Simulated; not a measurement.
# Magnetic order in a calculation of MnO₂

MnO₂ (space group R3̄m, No. 166). Collinear spins, PBEsol+U. Arrows show the moments; their direction in space is only a way to draw them. Other atoms are drawn small. Thin lines mark a cell that repeats in the calculation.

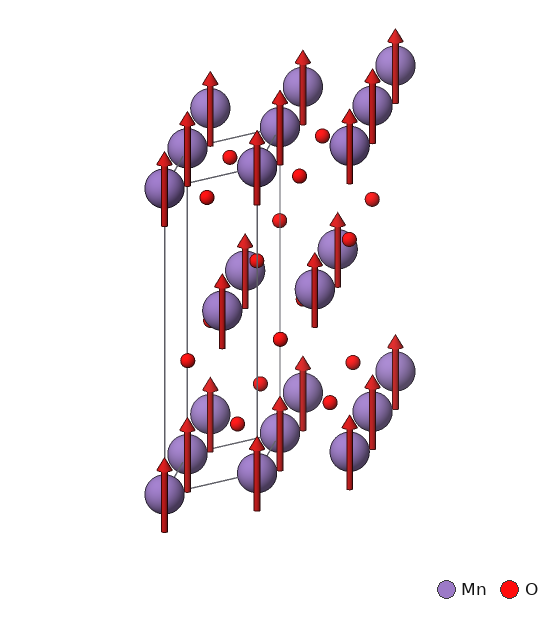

The Mn atoms carry 2.77 μB each, as the program attributes them to the atoms. Weaker moments, up to 0.11 μB on O, have no arrow. All Mn moments point the same way: the order is ferromagnetic. Whether this order is the lowest in energy takes runs of other orders to tell.

Cost of the run (SCF, PBEsol+U, spin-polarised, MnO2, 6 atoms, k-mesh 12×12×12, cutoff 420 eV): 19 s of wall time on 4 threads of Arm Neoverse V2, shared host.
